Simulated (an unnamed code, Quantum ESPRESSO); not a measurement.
**InAs (Fm-3m): zone-centre phonons**

Which modes does InAs (Fm-3m) have at the zone centre?

Method: DFT LDA, scalar-relativistic, plane waves, PseudoDojo stringent norm-conserving pseudopotentials, in Quantum ESPRESSO 7.5.

## Step 1: Set-up

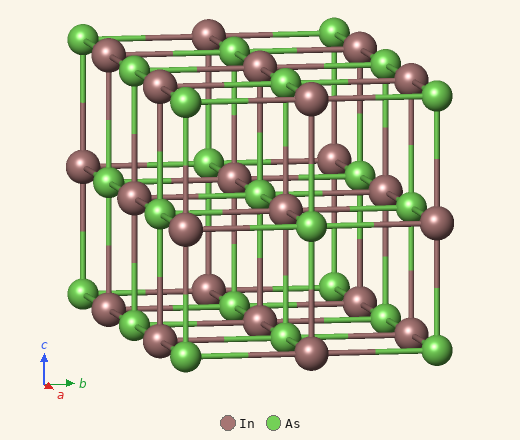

The starting structure, seen slightly off an axis (indium brown, arsenic green). 2×1×1 cells are drawn. This picture shows the conventional cell, with its axes. Some periodic images of atoms are drawn too.

## Step 2: A probe with smearing

Before anything dear is run, a loose run with smearing shows whether this is a metal and how far the cell is from rest.

File probe.in:

```
&control
   calculation = 'scf'
   prefix = 'x'
   outdir = './tmp'
   pseudo_dir = './pseudo'
   tprnfor = .true.
   tstress = .true.
   verbosity = 'high'
/
&system
   ibrav = 2
   celldm(1) = 10.87463307
   nat = 2
   ntyp = 2
   ecutwfc = 100.0
   occupations = 'smearing'
   smearing = 'gaussian'
   degauss = 0.01
/
&electrons
   conv_thr = 1.0d-07
   mixing_beta = 0.7
   electron_maxstep = 100
/
ATOMIC_SPECIES
 In    114.8180  In.upf
 As     74.9216  As.upf
ATOMIC_POSITIONS crystal
 In     0.500000000   0.500000000   0.500000000
 As     0.000000000   0.000000000   0.000000000
K_POINTS automatic
 6 6 6 0 0 0
```

Command:

```
$ OMP_NUM_THREADS=1 mpirun -n 4 pw.x -nk 4 -in probe.in > probe.out
```

What it wrote:

```text
[banners, grids, parts of the stress and lines that vanish by symmetry left out]
Program PWSCF v.7.5
     bravais-lattice index     =            2
     lattice parameter (alat)  =      10.8746  a.u.
[...]
kinetic-energy cutoff     =     100.0000  Ry
     charge density cutoff     =     400.0000  Ry
     scf convergence threshold =      1.0E-07
[...]
Exchange-correlation= SLA  PW   NOGX NOGC
                           (   1   4   0   0   0   0   0)
[...]
48 Sym. Ops., with inversion, found
[...]
(     0          1          0      )
                  (     0          0          1      )
[...]
(  0.0000000  1.0000000  0.0000000 )
                  (  0.0000000  0.0000000  1.0000000 )
[...]
(     1          0         -1      )
                  (     0          0         -1      )
[...]
(  0.0000000 -1.0000000  0.0000000 )
[...]
(     0          1         -1      )
                  (     0          1          0      )
[...]
( -1.0000000  0.0000000  0.0000000 )
                  (  0.0000000  1.0000000  0.0000000 )
[...]
number of k points=    16  Gaussian smearing, width (Ry)=  0.0100
[...]
End of self-consistent calculation
[...]
the Fermi energy is    11.5374 ev
!    total energy              =   -1015.35634050 Ry
[...]
convergence has been achieved in   6 iterations
[...]
atom    1 type  1   force =     0.00000000    0.00000000    0.00000000
     atom    2 type  2   force =     0.00000000   -0.00000000    0.00000000
[...]
Total force =     0.000000     Total SCF correction =     0.000000
[...]
total   stress  (Ry/bohr**3)                   (kbar)     P=      -51.94
[...]
XML data file, charge density, pseudopotentials, collected wavefunctions

   JOB DONE.
```

Run time: 7.6 s. Hardware: 4 MPI ranks of Arm Neoverse V2, shared host; 30 s of CPU time.

Read from the output:

```
volume per atom   : 23.82 Å³
pressure          : -5.194 GPa
gap on the k-mesh : 0 eV
```

No gap opens on this mesh, so smearing is kept; the start stands at -5.2 GPa.

## Step 3: Relaxing the cell and atoms

The relaxation runs at a cutoff a fifth above that of the response, since stress converges more slowly with the basis than frequencies do. Forces and stress are brought to rest with tight thresholds.

File relax.in:

```
&control
   calculation = 'vc-relax'
   prefix = 'x'
   outdir = './tmp'
   pseudo_dir = './pseudo'
   tprnfor = .true.
   tstress = .true.
   forc_conv_thr = 2.0d-05
   etot_conv_thr = 1.0d-07
   nstep = 40
/
&system
   ibrav = 2
   celldm(1) = 10.87463307
   nat = 2
   ntyp = 2
   ecutwfc = 120
   occupations = 'smearing'
   smearing = 'mv'
   degauss = 0.02
/
&electrons
   conv_thr = 1.0d-11
   mixing_beta = 0.7
   electron_maxstep = 100
/
&ions
/
&cell
   press_conv_thr = 0.2
/
ATOMIC_SPECIES
 In    114.8180  In.upf
 As     74.9216  As.upf
ATOMIC_POSITIONS crystal
 In     0.500000000   0.500000000   0.500000000
 As     0.000000000   0.000000000   0.000000000
K_POINTS automatic
 10 10 10 0 0 0
```

Command:

```
$ OMP_NUM_THREADS=1 mpirun -n 4 pw.x -nk 4 -in relax.in > relax.out
```

What it wrote:

```text
[banners, grids, parts of the stress and lines that vanish by symmetry left out]
[banner, memory and clock lines left out]
Program PWSCF v.7.5

[...]
kinetic-energy cutoff     =     120.0000  Ry
     charge density cutoff     =     480.0000  Ry
     scf convergence threshold =      1.0E-11
[...]
energy convergence thresh.=      1.0E-07
     force convergence thresh. =      2.0E-05
     press convergence thresh. =      2.0E-01
     Exchange-correlation= SLA  PW   NOGX NOGC
                           (   1   4   0   0   0   0   0)
[...]
48 Sym. Ops., with inversion, found
[...]
number of k points=    47  Marzari-Vanderbilt smearing, width (Ry)=  0.0200
[...]
End of self-consistent calculation
[...]
the Fermi energy is    11.4322 ev
!    total energy              =   -1015.35519889 Ry
[...]
convergence has been achieved in   9 iterations
[...]
atom    1 type  1   force =     0.00000000    0.00000000    0.00000000
     atom    2 type  2   force =     0.00000000    0.00000000    0.00000000
     Total force =     0.000000     Total SCF correction =     0.000000
[...]
total   stress  (Ry/bohr**3)                   (kbar)     P=      -51.52
[...]
number of bfgs steps    =   0
[...]
CELL_PARAMETERS (alat= 10.87463307)
[...]
ATOMIC_POSITIONS (crystal)
In               0.5000000000        0.5000000000        0.5000000000
As               0.0000000000        0.0000000000        0.0000000000
[...]
New effective cutoffs (rho, wfc):  487.55  122.12
[...]
End of self-consistent calculation
[...]
the Fermi energy is    11.8764 ev
!    total energy              =   -1015.35772967 Ry
[...]
convergence has been achieved in   7 iterations
[...]
atom    1 type  1   force =    -0.00000000   -0.00000000   -0.00000000
     atom    2 type  2   force =    -0.00000000   -0.00000000    0.00000000
     Total force =     0.000000     Total SCF correction =     0.000000
[...]
total   stress  (Ry/bohr**3)                   (kbar)     P=      -37.03
[...]
number of bfgs steps    =   1
[...]
CELL_PARAMETERS (alat= 10.87463307)
[...]
ATOMIC_POSITIONS (crystal)
In               0.5000000000        0.5000000000        0.5000000000
As               0.0000000000       -0.0000000000       -0.0000000000
[...]
New effective cutoffs (rho, wfc):  500.73  125.42
[...]
End of self-consistent calculation
[...]
the Fermi energy is    12.5730 ev
!    total energy              =   -1015.35976881 Ry
[...]
convergence has been achieved in   9 iterations
[...]
atom    1 type  1   force =    -0.00000000   -0.00000000    0.00000000
     atom    2 type  2   force =     0.00000000    0.00000000    0.00000000
     Total force =     0.000000     Total SCF correction =     0.000000
[...]
total   stress  (Ry/bohr**3)                   (kbar)     P=      -10.78
[...]
number of bfgs steps    =   2
[...]
CELL_PARAMETERS (alat= 10.87463307)
[...]
ATOMIC_POSITIONS (crystal)
[...]
New effective cutoffs (rho, wfc):  506.09  126.77
[...]
End of self-consistent calculation
[...]
the Fermi energy is    12.8595 ev
!    total energy              =   -1015.35992739 Ry
[...]
convergence has been achieved in   8 iterations
[...]
atom    1 type  1   force =     0.00000000    0.00000000    0.00000000
     atom    2 type  2   force =     0.00000000    0.00000000   -0.00000000
     Total force =     0.000000     Total SCF correction =     0.000000
[...]
total   stress  (Ry/bohr**3)                   (kbar)     P=        1.16
[...]
number of bfgs steps    =   3
[...]
CELL_PARAMETERS (alat= 10.87463307)
[...]
ATOMIC_POSITIONS (crystal)
[...]
New effective cutoffs (rho, wfc):  505.58  126.64
[...]
End of self-consistent calculation
[...]
the Fermi energy is    12.8317 ev
!    total energy              =   -1015.35992915 Ry
[...]
convergence has been achieved in   7 iterations
[...]
atom    1 type  1   force =    -0.00000000   -0.00000000    0.00000000
     atom    2 type  2   force =     0.00000000    0.00000000    0.00000000
     Total force =     0.000000     Total SCF correction =     0.000000
[...]
total   stress  (Ry/bohr**3)                   (kbar)     P=       -0.03
[...]
number of bfgs steps    =   4
[...]
small trust_radius: resetting bfgs history
[...]
CELL_PARAMETERS (alat= 10.87463307)
[...]
ATOMIC_POSITIONS (crystal)
[...]
New effective cutoffs (rho, wfc):  505.58  126.64
[...]
End of self-consistent calculation
[...]
the Fermi energy is    12.8319 ev
!    total energy              =   -1015.35992915 Ry
[...]
convergence has been achieved in   3 iterations
[...]
atom    1 type  1   force =     0.00000000   -0.00000000    0.00000000
     atom    2 type  2   force =    -0.00000000   -0.00000000    0.00000000
     Total force =     0.000000     Total SCF correction =     0.000000
[...]
total   stress  (Ry/bohr**3)                   (kbar)     P=       -0.02
[...]
bfgs converged in   6 scf cycles and   5 bfgs steps
[...]
End of BFGS Geometry Optimization
     Final enthalpy           =   -1015.3599291483 Ry
     File ./tmp/x.bfgs deleted, as requested
[...]
CELL_PARAMETERS (alat= 10.87463307)
[...]
ATOMIC_POSITIONS (crystal)
In               0.5000000000        0.5000000000        0.5000000000
As               0.0000000000       -0.0000000000        0.0000000000
[...]
Final scf calculation at the relaxed structure.
[...]
kinetic-energy cutoff     =     120.0000  Ry
     charge density cutoff     =     480.0000  Ry
     scf convergence threshold =      1.0E-13
[...]
press convergence thresh. =      2.0E-01
     Exchange-correlation= SLA  PW   NOGX NOGC
                           (   1   4   0   0   0   0   0)
[...]
48 Sym. Ops., with inversion, found
[...]
number of k points=    47  Marzari-Vanderbilt smearing, width (Ry)=  0.0200
[...]
End of self-consistent calculation
[...]
the Fermi energy is    12.8320 ev
!    total energy              =   -1015.35988874 Ry
[...]
convergence has been achieved in  11 iterations
[...]
atom    1 type  1   force =    -0.00000000   -0.00000000   -0.00000000
     atom    2 type  2   force =     0.00000000   -0.00000000    0.00000000
     Total force =     0.000000     Total SCF correction =     0.000000
[...]
total   stress  (Ry/bohr**3)                   (kbar)     P=       -0.05
[...]
XML data file, charge density, pseudopotentials, collected wavefunctions
```

Wall time 3.7 min (4 MPI ranks); 15 min of CPU time.

Step by step:

| step | energy less that of the first step (eV) | largest force (eV/Å) | pressure (GPa) | volume (Å³) |
| --- | --- | --- | --- | --- |
| 1 | 0.0000 | 0.0000 | -5.15 | 47.64 |
| 2 | -0.0344 | 0.0000 | -3.70 | 46.40 |
| 3 | -0.0622 | 0.0000 | -1.08 | 44.58 |
| 4 | -0.0643 | 0.0000 | 0.12 | 43.87 |
| 5 | -0.0644 | 0.0000 | 0.00 | 43.94 |
| 6 | -0.0644 | 0.0000 | 0.00 | 43.94 |
| 7 | -0.0638 | 0.0000 | -0.01 | 43.94 |

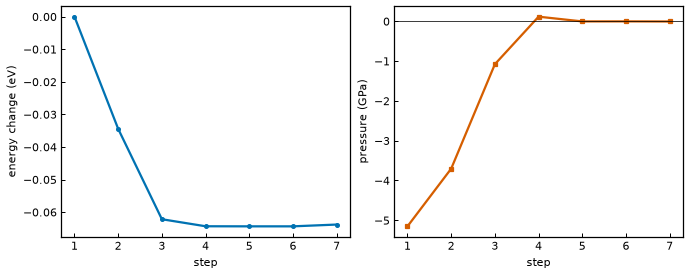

Energy and pressure along the relaxation.

| conventional cell, symmetrised | before | after | change |
| --- | --- | --- | --- |
| a (Å) | 5.755 | 5.602 | -2.7 % |
| b (Å) | 5.755 | 5.602 | -2.7 % |
| c (Å) | 5.755 | 5.602 | -2.7 % |
| volume (Å³/atom) | 23.82 | 21.97 | -7.8 % |

Final coordinates:

```
In As
1.0
    -2.80080    0.00000    2.80080
     0.00000    2.80080    2.80080
    -2.80080    2.80080    0.00000
In As
1 1
Direct
  0.50000 0.50000 0.50000
  0.00000 0.00000 0.00000
```

The last row of the table of steps is pw.x's closing run on a basis chosen anew for the final cell, so its energy can jump.

This step gave:

- volume per atom: 21.97 Å³
- pressure: -0.005 GPa

The volume changes by -7.8 % from the cell with which this run began.

## Step 4: Ground state

Perturbation theory inherits every error of the wavefunctions, so the threshold is set near the limit of the arithmetic. Smearing stays on, as the first look found no gap above 0.3 eV.

File scf.in:

```
&control
   calculation = 'scf'
   prefix = 'x'
   outdir = './tmp'
   pseudo_dir = './pseudo'
   tprnfor = .true.
   tstress = .true.
/
&system
   ibrav = 2
   celldm(1) = 10.58548821
   nat = 2
   ntyp = 2
   ecutwfc = 100.0
   occupations = 'smearing'
   smearing = 'mv'
   degauss = 0.02
/
&electrons
   conv_thr = 1.0d-12
   mixing_beta = 0.7
   electron_maxstep = 100
/
ATOMIC_SPECIES
 In    114.8180  In.upf
 As     74.9216  As.upf
ATOMIC_POSITIONS crystal
 In     0.500000000   0.500000000   0.500000000
 As     0.000000000   0.000000000   0.000000000
K_POINTS automatic
 12 12 12 0 0 0
```

Command:

```
$ OMP_NUM_THREADS=1 mpirun -n 4 pw.x -nk 4 -in scf.in > scf.out
```

What it wrote:

```text
[banners, grids, parts of the stress and lines that vanish by symmetry left out]
[banner, memory and clock lines left out]
Program PWSCF v.7.5

[...]
kinetic-energy cutoff     =     100.0000  Ry
     charge density cutoff     =     400.0000  Ry
     scf convergence threshold =      1.0E-12
[...]
Exchange-correlation= SLA  PW   NOGX NOGC
                           (   1   4   0   0   0   0   0)
[...]
48 Sym. Ops., with inversion, found
[...]
number of k points=    72  Marzari-Vanderbilt smearing, width (Ry)=  0.0200
[...]
End of self-consistent calculation
[...]
the Fermi energy is    12.8553 ev
!    total energy              =   -1015.35809738 Ry
[...]
convergence has been achieved in  11 iterations
[...]
atom    1 type  1   force =     0.00000000    0.00000000   -0.00000000
     atom    2 type  2   force =     0.00000000    0.00000000    0.00000000
     Total force =     0.000000     Total SCF correction =     0.000000
[...]
total   stress  (Ry/bohr**3)                   (kbar)     P=       -1.63
[...]
XML data file, charge density, pseudopotentials, collected wavefunctions
```

Wall time 36 s (4 MPI ranks); 2.4 min of CPU time.

This step gave:

```
pressure : -0.1630 GPa
```

The cell stands at -0.16 GPa, close enough for phonons.

## Step 5: Zone-centre response

At q = 0 one unit cell holds all displacements; symmetry groups them into irreducible representations that are solved one by one. With smeared occupations no response to a homogeneous field can be asked.

File ph.in:

```
phonons
&inputph
   prefix = 'x'
   outdir = './tmp'
   fildyn = 'g.dyn'
   tr2_ph = 1.0d-18
   alpha_mix(1) = 0.4
   nmix_ph = 8
/
0.000000000000 0.000000000000 0.000000000000
```

Command:

```
$ OMP_NUM_THREADS=1 mpirun -n 4 ph.x -nk 4 -in ph.in > ph.out
```

What it wrote:

```text
[banners, grids, parts of the stress and lines that vanish by symmetry left out]
[banner, memory and clock lines left out]
Program PHONON v.7.5

     ./tmp/x.save/

     IMPORTANT: XC functional enforced from input :
     Exchange-correlation= PW
                           (   1   4   0   0   0   0   0)
     Any further DFT definition will be discarded
     Please, verify this is what you really want

     G-vector sticks info

     Check: negative core charge=   -0.000032
     Reading collected, re-writing distributed wavefunctions in ./tmp/

     Number and degeneracy of irreps per q-point
       N         xq(1)         xq(2)         xq(3)   N irreps
       1   0.000000000   0.000000000   0.000000000       2
        3   3

     Calculation of q =    0.0000000   0.0000000   0.0000000

     phonons

     bravais-lattice index     =            2
     lattice parameter (alat)  =      10.5855  a.u.
     unit-cell volume          =     296.5328 (a.u.)^3
     number of atoms/cell      =            2
     number of atomic types    =            2
     kinetic-energy cut-off    =     100.0000  Ry
     charge density cut-off    =     400.0000  Ry
     convergence threshold     =      1.0E-18
     beta                      =       0.4000
     number of iterations used =            8
     Exchange-correlation= PW
                           (   1   4   0   0   0   0   0)

     celldm(1)=   10.58549  celldm(2)=    0.00000  celldm(3)=    0.00000
     celldm(4)=    0.00000  celldm(5)=    0.00000  celldm(6)=    0.00000

     crystal axes: (cart. coord. in units of alat)
               a(1) = ( -0.5000  0.0000  0.5000 )
               a(2) = (  0.0000  0.5000  0.5000 )
               a(3) = ( -0.5000  0.5000  0.0000 )

     reciprocal axes: (cart. coord. in units 2 pi/alat)
               b(1) = ( -1.0000 -1.0000  1.0000 )
               b(2) = (  1.0000  1.0000  1.0000 )
               b(3) = ( -1.0000  1.0000 -1.0000 )

     Atoms inside the unit cell:

     Cartesian axes

     site n.  atom      mass           positions (alat units)
        1  In    114.8180   tau(    1) = (   -0.50000    0.50000    0.50000  )
        2  As     74.9216   tau(    2) = (    0.00000    0.00000    0.00000  )

     Computing dynamical matrix for
                    q = (   0.0000000   0.0000000   0.0000000 )

     49 Sym.Ops. (with q -> -q+G )

     G cutoff = 1135.3298  (  39957 G-vectors)     FFT grid: ( 48, 48, 48)

     number of k points=    72  Marzari-Vanderbilt smearing, width (Ry)=  0.0200
                       cart. coord. in units 2pi/alat
        k(    1) = (   0.0000000   0.0000000   0.0000000), wk =   0.0011574
        k(    2) = (  -0.0833333   0.0833333  -0.0833333), wk =   0.0092593
        k(    3) = (  -0.1666667   0.1666667  -0.1666667), wk =   0.0092593
        [... further k-points left out ...]

     PseudoPot. # 1 for In read from file:
     ./pseudo/In.upf
     Pseudo is Norm-conserving + core correction, Zval = 21.0
     Using radial grid of 1894 points,  6 beta functions with:
                l(1) =   0
                l(2) =   0
                l(3) =   1
                l(4) =   1
                l(5) =   2
                l(6) =   2

     PseudoPot. # 2 for As read from file:
     ./pseudo/As.upf
     Pseudo is Norm-conserving + core correction, Zval = 23.0
     Using radial grid of 1326 points,  6 beta functions with:
                l(1) =   0
                l(2) =   0
                l(3) =   1
                l(4) =   1
                l(5) =   2
                l(6) =   2

     Mode symmetry, O_h (m-3m)  point group:

     Atomic displacements:
     There are    2 irreducible representations

     Representation     1      3 modes -  To be done

     Representation     2      3 modes -  To be done

     Alpha used in Ewald sum =   2.8000

     Representation #   1 modes #   1   2   3

     Self-consistent Calculation
      iter #   1   av.it.:   9.8
      thresh= 1.000E-02 alpha_mix =  0.400 |ddv_scf|^2 =  1.453E-05
      iter #   2   av.it.:  14.0
      thresh= 3.811E-04 alpha_mix =  0.400 |ddv_scf|^2 =  5.385E-07
      iter #   3   av.it.:  14.4
      thresh= 7.338E-05 alpha_mix =  0.400 |ddv_scf|^2 =  3.148E-08
      iter #   4   av.it.:  14.7
      thresh= 1.774E-05 alpha_mix =  0.400 |ddv_scf|^2 =  1.858E-09
      iter #   5   av.it.:  15.1
      thresh= 4.311E-06 alpha_mix =  0.400 |ddv_scf|^2 =  1.159E-11
      iter #   6   av.it.:  15.6
      thresh= 3.404E-07 alpha_mix =  0.400 |ddv_scf|^2 =  1.205E-12
      iter #   7   av.it.:  15.8
      thresh= 1.098E-07 alpha_mix =  0.400 |ddv_scf|^2 =  2.651E-14
      iter #   8   av.it.:  16.0
      thresh= 1.628E-08 alpha_mix =  0.400 |ddv_scf|^2 =  1.899E-16
      iter #   9   av.it.:  15.4
      thresh= 1.378E-09 alpha_mix =  0.400 |ddv_scf|^2 =  2.356E-17
      iter #  10   av.it.:  16.0
      thresh= 4.854E-10 alpha_mix =  0.400 |ddv_scf|^2 =  5.566E-19

     End of self-consistent calculation

     Convergence has been achieved

     Representation #   2 modes #   4   5   6

     Self-consistent Calculation
      iter #   1   av.it.:   8.8
      thresh= 1.000E-02 alpha_mix =  0.400 |ddv_scf|^2 =  7.116E-06
      iter #   2   av.it.:  13.6
      thresh= 2.668E-04 alpha_mix =  0.400 |ddv_scf|^2 =  2.426E-07
      iter #   3   av.it.:  14.0
      thresh= 4.925E-05 alpha_mix =  0.400 |ddv_scf|^2 =  7.043E-09
      iter #   4   av.it.:  14.5
      thresh= 8.392E-06 alpha_mix =  0.400 |ddv_scf|^2 =  5.332E-10
      iter #   5   av.it.:  15.1
      thresh= 2.309E-06 alpha_mix =  0.400 |ddv_scf|^2 =  1.928E-12
      iter #   6   av.it.:  15.0
      thresh= 1.389E-07 alpha_mix =  0.400 |ddv_scf|^2 =  3.114E-13
      iter #   7   av.it.:  15.6
      thresh= 5.580E-08 alpha_mix =  0.400 |ddv_scf|^2 =  5.325E-15
      iter #   8   av.it.:  15.9
      thresh= 7.297E-09 alpha_mix =  0.400 |ddv_scf|^2 =  2.259E-17
      iter #   9   av.it.:  14.8
      thresh= 4.753E-10 alpha_mix =  0.400 |ddv_scf|^2 =  4.092E-18
      iter #  10   av.it.:  15.7
      thresh= 2.023E-10 alpha_mix =  0.400 |ddv_scf|^2 =  5.265E-20

     End of self-consistent calculation

     Convergence has been achieved

     Number of q in the star =    1
     List of q in the star:
          1   0.000000000   0.000000000   0.000000000

     Diagonalizing the dynamical matrix

     q = (    0.000000000   0.000000000   0.000000000 )

 **************************************************************************
     freq (    1) =       0.165171 [THz] =       5.509504 [cm-1]
     freq (    2) =       0.165171 [THz] =       5.509504 [cm-1]
     freq (    3) =       0.165171 [THz] =       5.509504 [cm-1]
     freq (    4) =       3.807702 [THz] =     127.011254 [cm-1]
     freq (    5) =       3.807702 [THz] =     127.011254 [cm-1]
     freq (    6) =       3.807702 [THz] =     127.011254 [cm-1]
 **************************************************************************

     Mode symmetry, O_h (m-3m)  point group:

     freq (   1-   3) =          5.5  [cm-1]   --> T_1u G_15  G_4- I
     freq (   4-   6) =        127.0  [cm-1]   --> T_1u G_15  G_4- I
```

Elapsed: 12 min, on 4 MPI ranks.

Read from the output:

```yaml
largest_acoustic_frequency_at_the_zone_centre_before_the_sum_rule: 5.51 cm⁻¹
highest_optical_zone_centre_mode_no_lo_to_term: 127.0 cm⁻¹
lowest_optical_zone_centre_mode: 127.0 cm⁻¹
```

The acoustic modes at Γ come out as far as 5.5 cm⁻¹ from zero, where they should vanish, a small numerical error.

(Part 1 of 2 ends here.)

[Host names and launcher messages were left out of these logs when they were recorded.]

[Logs are printed without paths, hosts, clocks, repeated set-up lines and the standing remarks that a program may print on its own settings, such as how far it seeks lower states.]

[Hosts, paths, dates, database ids (printed as entryN), source tags and the programs' standing remarks are cut or masked in the printed files.]
